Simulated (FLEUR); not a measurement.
# FeBiO3: parallel and opposed starts, part 3 of 3

Wanted: the moments of FeBiO3 and the energy of each order that was tried.

FLEUR MaX-R8.1; PBE with U = 4.5 eV on Fe d; all-electron FLAPW, Dirac cores, scalar-relativistic bands.

So far. Step 2 (Run 1 (ferro ++)): After 21 cycles the largest moment stands at 4.29 μB. Step 3 (Run 2 (antiferro +-)): It lies 233 meV a seeded atom under the first start, and its largest moment is 4.15 μB against 4.29 μB.

## 5. Spin–orbit coupling, moments along [001]

Level of this step: PBE with U = 4.5 eV on Fe d; all-electron FLAPW, Dirac cores, scalar-relativistic bands with spin-orbit coupling (FLEUR).

Spin–orbit coupling ties the spins to the lattice and lets orbital moments form.

A new self-consistent run of the start antiferro +-; the cell is turned so that this axis lies along z.

inp.xml reads:

```
<?xml version="1.0" encoding="UTF-8" standalone="no"?>
<fleurInput fleurInputVersion="0.39">
   <comment>
      FeBiO3
   </comment>
   <calculationSetup>
      <cutoffs Kmax="4.4" Gmax="13.2" GmaxXC="13.2" numbands="298"/>
      <scfLoop itmax="120" minDistance="0.0001" maxIterBroyd="15" imix="Anderson" alpha="0.05" precondParam="0.0" spinf="2.0" sdNocoIR="T"/>
      <coreElectrons ctail="T" frcor="F" kcrel="0" coretail_lmax="0"/>
      <xcFunctional name="pbe" relativisticCorrections="F"/>
      <magnetism jspins="2"/>
      <soc l_soc="T" theta="0.0" phi="0.0" spav="F"/>
      <expertModes spex="0" secvar="F"/>
      <geometryOptimization l_f="F" forcealpha="1.0" forcemix="BFGS" epsdisp="0.00001" epsforce="0.00001"/>
      <ldaU l_linMix="F" mixParam="0.05" spinf="1.0"/>
   </calculationSetup>
   <cell>
      <bzIntegration valenceElectrons="98.0" mode="hist" fermiSmearingEnergy="0.00183747">
         <kPointListSelection listName="default-1"/>
         <xi:include xmlns:xi="http://www.w3.org/2001/XInclude" href="kpts.xml"> </xi:include>
      </bzIntegration>
      <xi:include xmlns:xi="http://www.w3.org/2001/XInclude" href="sym.xml"> </xi:include>
      <bulkLattice scale="1.0">
         <bravaisMatrix>
            <row-1>    5.2795168469074802     3.0481304728061547     8.7349440565275120</row-1>
            <row-2>   -5.2795168469074802     3.0481304728061547     8.7349440565275120</row-2>
            <row-3>    0.0000000000000000    -6.0962609454800285     8.7349440565842045</row-3>
         </bravaisMatrix>
      </bulkLattice>
   </cell>
   <atomSpecies>
      <species name="Iron (Fe) 4.001" element="Fe" atomicNumber="26">
         <mtSphere radius="2.28" gridPoints="753" logIncrement="0.016"/>
         <atomicCutoffs lmax="8" lnonsphr="6"/>
         <electronConfig flipSpins="F">
            <coreConfig>(1s1/2) (2s1/2) (2p1/2) (2p3/2)</coreConfig>
            <valenceConfig>(3s1/2) (3p1/2) (3p3/2) (4s1/2) (3d3/2) (3d5/2)</valenceConfig>
            <stateOccupation state="(3d3/2)" spinUp="2.0" spinDown="0.4"/>
            <stateOccupation state="(3d5/2)" spinUp="3.0" spinDown="0.6"/>
         </electronConfig>
         <energyParameters s="4" p="4" d="3" f="4"/>
         <ldaU l="2" U="4.5" J="0.0" l_amf="F"/>
         <lo type="SCLO" l="0" n="3" eDeriv="0"/>
         <lo type="SCLO" l="1" n="3" eDeriv="0"/>
      </species>
      <species name="Iron (Fe) -4.001" element="Fe" atomicNumber="26">
         <mtSphere radius="2.28" gridPoints="753" logIncrement="0.016"/>
         <atomicCutoffs lmax="8" lnonsphr="6"/>
         <electronConfig flipSpins="F">
            <coreConfig>(1s1/2) (2s1/2) (2p1/2) (2p3/2)</coreConfig>
            <valenceConfig>(3s1/2) (3p1/2) (3p3/2) (4s1/2) (3d3/2) (3d5/2)</valenceConfig>
            <stateOccupation state="(3d3/2)" spinUp="0.4" spinDown="2.0"/>
            <stateOccupation state="(3d5/2)" spinUp="0.6" spinDown="3.0"/>
         </electronConfig>
         <energyParameters s="4" p="4" d="3" f="4"/>
         <ldaU l="2" U="4.5" J="0.0" l_amf="F"/>
         <lo type="SCLO" l="0" n="3" eDeriv="0"/>
         <lo type="SCLO" l="1" n="3" eDeriv="0"/>
      </species>
      <species name="Bismuth (Bi)" element="Bi" atomicNumber="83">
         <mtSphere radius="2.8" gridPoints="925" logIncrement="0.015"/>
         <atomicCutoffs lmax="10" lnonsphr="8"/>
         <electronConfig flipSpins="F">
            <coreConfig>(1s1/2) (2s1/2) (2p1/2) (2p3/2) (3s1/2) (3p1/2) (3p3/2) (4s1/2) (3d3/2) (3d5/2) (4p1/2) (4p3/2) (5s1/2) (4d3/2) (4d5/2) (5p1/2) (5p3/2) (4f5/2) (4f7/2)</coreConfig>
            <valenceConfig>(6s1/2) (5d3/2) (5d5/2) (6p1/2) (6p3/2)</valenceConfig>
            <stateOccupation state="(6p1/2)" spinUp="0.500000" spinDown="0.500000"/>
            <stateOccupation state="(6p3/2)" spinUp="1.000000" spinDown="1.000000"/>
         </electronConfig>
         <energyParameters s="6" p="6" d="6" f="5"/>
         <lo type="SCLO" l="2" n="5" eDeriv="0"/>
      </species>
      <species name="Oxygen (O)" element="O" atomicNumber="8">
         <mtSphere radius="1.29" gridPoints="427" logIncrement="0.024"/>
         <atomicCutoffs lmax="6" lnonsphr="4"/>
         <electronConfig flipSpins="F">
            <coreConfig>(1s1/2)</coreConfig>
            <valenceConfig>(2s1/2) (2p1/2) (2p3/2)</valenceConfig>
            <stateOccupation state="(2p1/2)" spinUp="0.666667" spinDown="0.666667"/>
            <stateOccupation state="(2p3/2)" spinUp="1.333333" spinDown="1.333333"/>
         </electronConfig>
         <energyParameters s="2" p="2" d="3" f="4"/>
      </species>
   </atomSpecies>
   <atomGroups>
      <atomGroup species="Iron (Fe) 4.001">
         <relPos label="                   1">.2212000000 .2212000000 .2212000000</relPos>
         <force calculate="T" relaxXYZ="TTT"/>
      </atomGroup>
      <atomGroup species="Iron (Fe) -4.001">
         <relPos label="                   2">-.2788000000 -.2788000000 -.2788000000</relPos>
         <force calculate="T" relaxXYZ="TTT"/>
      </atomGroup>
      <atomGroup species="Bismuth (Bi)">
         <relPos label="                   3">.0000000000 .0000000000 .0000000000</relPos>
         <force calculate="T" relaxXYZ="TTT"/>
      </atomGroup>
      <atomGroup species="Bismuth (Bi)">
         <relPos label="                   4">1.000/2.000 1.000/2.000 1.000/2.000</relPos>
         <force calculate="T" relaxXYZ="TTT"/>
      </atomGroup>
      <atomGroup species="Oxygen (O)">
         <relPos label="                   5">.3973000000 -.4767000000 -.0577000000</relPos>
         <relPos label="                   6">-.0577000000 .3973000000 -.4767000000</relPos>
         <relPos label="                   7">-.4767000000 -.0577000000 .3973000000</relPos>
         <force calculate="T" relaxXYZ="TTT"/>
      </atomGroup>
      <atomGroup species="Oxygen (O)">
         <relPos label="                   8">.4423000000 .0233000000 -.1027000000</relPos>
         <relPos label="                   9">.0233000000 -.1027000000 .4423000000</relPos>
         <relPos label="                  10">-.1027000000 .4423000000 .0233000000</relPos>
         <force calculate="T" relaxXYZ="TTT"/>
      </atomGroup>
   </atomGroups>
   <output dos="F" band="F" slice="F">
      <bandDOS minEnergy="-.5*Htr" maxEnergy="0.5*Htr" sigma="0.015" storeEVData="T"/>
      <plotting iplot="0" polar="F">
         <plot TwoD="T" vec1="  1.0  0.0  0.0" vec2="  0.0  1.0  0.0" vec3="  0.0  0.0  1.0" zero="  0.0  0.0  0.0" file="plot"/>
      </plotting>
      <moessbauerParams electricFieldGradient="F" isomerShift="F" coreHyperfine="F" valenceHyperfine="F"/>
   </output>
</fleurInput>
```

crystal.txt reads:

```
FeBiO3
&input film=F cartesian=F /
2.79380000000  1.61300118209  4.62233333329
-2.79380000000  1.61300118209  4.62233333329
0.00000000000  -3.22600236411  4.62233333332
1.8897261246
1.0 1.0 1.0

10
26 0.22120000000  0.22120000000  0.22120000000 : 4.001
26 0.72120000000  0.72120000000  0.72120000000 : -4.001
83 0.00000000000  0.00000000000  0.00000000000
83 0.50000000000  0.50000000000  0.50000000000
8 0.39730000000  0.52330000000  0.94230000000
8 0.94230000000  0.39730000000  0.52330000000
8 0.52330000000  0.94230000000  0.39730000000
8 0.44230000000  0.02330000000  0.89730000000
8 0.02330000000  0.89730000000  0.44230000000
8 0.89730000000  0.44230000000  0.02330000000

&soc 0.0000000 0.0000000 /
&kpt div1=8 div2=8 div3=8 gamma=T /
```

Launch:

```bash
> OMP_NUM_THREADS=1 inpgen -f crystal.txt > inpgen.log  # inp.xml is then edited as shown
> OMP_NUM_THREADS=1 mpirun -n 4 fleur_MPI > fleur.log
```

Log:

```text
[banner, memory and clock lines left out]
Welcome to FLEUR        (www.flapw.de)
      MaX-Release 8.1          (www.max-centre.eu)

 ========== k-point set info ==========
 Selected k-point list: default-1
 k-point list type: mesh
 8 x 8 x 8
 Number of k points: 176

 [... set-up left out ...]
 no density matrix found ... skipping LDA+U
 Reset of history
 Iteration:     1   Distance:      26.77096474 me/bohr^3
 Iteration:     2   Distance:      23.46271069 me/bohr^3
 Iteration:     3   Distance:      19.61065166 me/bohr^3
 Iteration:     4   Distance:       9.18238671 me/bohr^3
 Iteration:     5   Distance:       8.90165080 me/bohr^3
 Iteration:     6   Distance:       5.19920703 me/bohr^3
 Iteration:     7   Distance:       3.42840686 me/bohr^3
 Iteration:     8   Distance:       1.00651832 me/bohr^3
[... lines left out ...]
 Iteration:    15   Distance:       0.01552633 me/bohr^3
 Iteration:    16   Distance:       0.00509894 me/bohr^3
 Iteration:    17   Distance:       0.00489630 me/bohr^3
 Iteration:    18   Distance:       0.00332220 me/bohr^3
 Iteration:    19   Distance:       0.00149298 me/bohr^3
 Iteration:    20   Distance:       0.00095166 me/bohr^3

--- out.xml (last complete iteration) ---
<iteration numberForCurrentRun="   20" overallNumber="   20">
         [... left out ...]
         <bandgap value="2.4003815233" units="eV"/>
         <sumValenceSingleParticleEnergies value="-20.0265652560" units="Htr"/>
         <FermiEnergy value="0.4831963500" units="Htr"/>
         [... left out ...]
         <magneticMomentsInMTSpheres units="muBohr">
            <globalMagMoment atomType="1" vec="0.00000   0.00000   4.14910"/>
            <globalMagMoment atomType="2" vec="0.00000   0.00000  -4.14906"/>
            <globalMagMoment atomType="3" vec="0.00000   0.00000  -0.00513"/>
            <globalMagMoment atomType="4" vec="0.00000   0.00000   0.00513"/>
            <globalMagMoment atomType="5" vec="0.00000   0.00000   0.03805"/>
            <globalMagMoment atomType="6" vec="0.00000   0.00000  -0.03808"/>
         </magneticMomentsInMTSpheres>
         <orbitalMomentsInMTSpheres units="muBohr">
            <globalMagMoment atomType="1" vec="0.00000   0.00000   0.01622"/>
            <globalMagMoment atomType="2" vec="0.00000   0.00000  -0.01622"/>
            <globalMagMoment atomType="3" vec="0.00000   0.00000   0.00012"/>
            <globalMagMoment atomType="4" vec="0.00000   0.00000  -0.00012"/>
            <globalMagMoment atomType="5" vec="0.00000   0.00000  -0.00003"/>
            <globalMagMoment atomType="6" vec="0.00000   0.00000   0.00003"/>
         </orbitalMomentsInMTSpheres>
         [... left out ...]
         <totalEnergy value="   -46160.0429256430" units="Htr">
            <sumOfEigenvalues value="   -28378.9939987433">
               <coreElectrons value="-28358.9674334873"/>
               <valenceElectrons value="-20.0265652560"/>
            </sumOfEigenvalues>
         [... left out ...]
            <freeEnergy value="-46160.0429256430"/>
            <extrapolationTo0K value="-46160.0429256430"/>
         </totalEnergy>
         [... left out ...]
         <ldaUDensityMatrixConvergence>
            <distance spin="1" distance="0.000018"/>
            <distance spin="2" distance="0.000022"/>
         </ldaUDensityMatrixConvergence>
         <densityConvergence units="me/bohr^3">
            <chargeDensity spin="1" distance="0.0004848121"/>
            <chargeDensity spin="2" distance="0.0004867152"/>
            <overallChargeDensity distance="0.0009516633"/>
            <spinDensity distance="0.0001954634"/>
         </densityConvergence>
      </iteration>
```

It took 69 min on 4 MPI ranks of Intel Xeon 6975P-C (Granite Rapids), shared host; peak memory 5.2 GiB.

The run was cut off at its time limit.

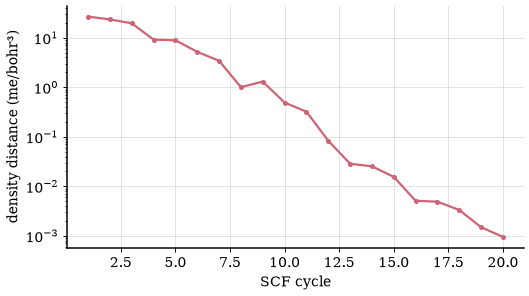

Distance of input and output densities by cycle.

After 20 cycles the density distance stands at 9.5e-4 me/bohr³, still falling.

## 6. Summary of results

- lowest state found: antiferromagnetic (typed antiferro +-)
- largest site spin moment: 4.15 μB
- next finished state: ferromagnetic, 233 meV a seeded atom higher

**Reading.** The lowest state found is antiferromagnetic, reached from the start antiferro +-, with moments up to 4.15 μB. The next finished state costs 233 meV a seeded atom. The self-consistent run with spin–orbit coupling gave no result. Only 2 starts were tried; other patterns of signs, canted and longer-period orders were not.

[Logs and program files are shortened in this print: banners, set-up blocks, solver, clock and traceback lines can be left out without a mark of their own.]

[Logs are printed without paths, hosts, clocks, repeated set-up lines and the standing remarks that a program may print on its own settings, such as how far it seeks lower states.]

[Hosts, paths, dates, database ids (printed as entryN), source tags and the programs' standing remarks are cut or masked in the printed files.]

[Where a cell is said to come from a database of computed structures, the database is the Materials Project.]
